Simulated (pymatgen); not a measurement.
# Replacing Gd by Dy in GdMnSi: what the powder lines tell

GdMnSi in the tetragonal space group P4/nmm, with a = 4.016 Å and c = 7.160 Å. Kinematic patterns for neutrons of 1.494 Å, with 30 % of the Gd atoms replaced at random by Dy. Each pattern is scaled to its strongest line.

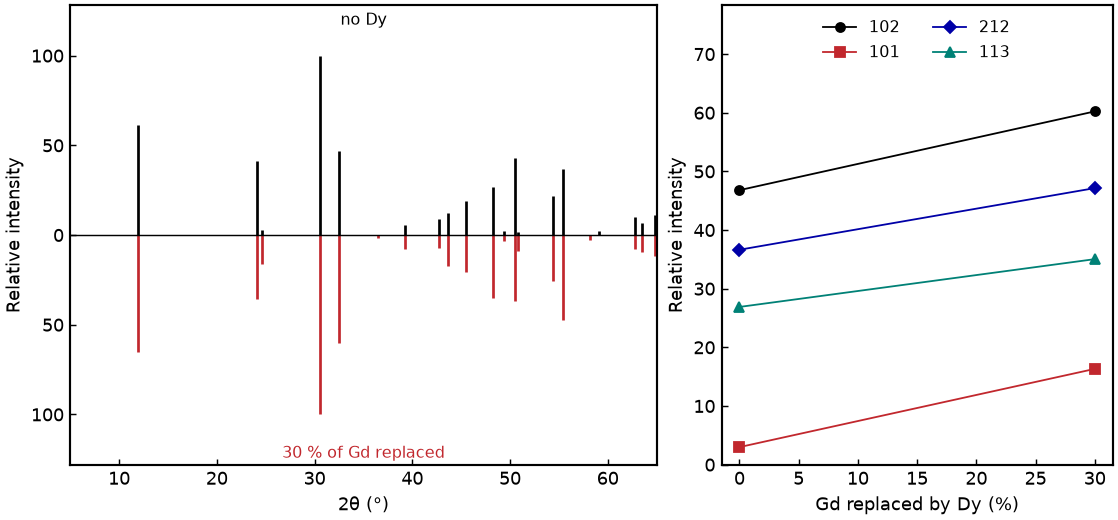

(102) at 32.46° changes most, from 47 % of the strongest line to 60 %. The cell was kept fixed, so the lines stay where they are; in a real solid solution the lattice constants would change too and shift them.

Values given without a source come from calculations.

Measured cost of the runs behind these results (pymatgen, neutron powder pattern, GdMnSi): 2 runs, 1.5 s each, on 1 thread of Arm Neoverse V1, shared host.
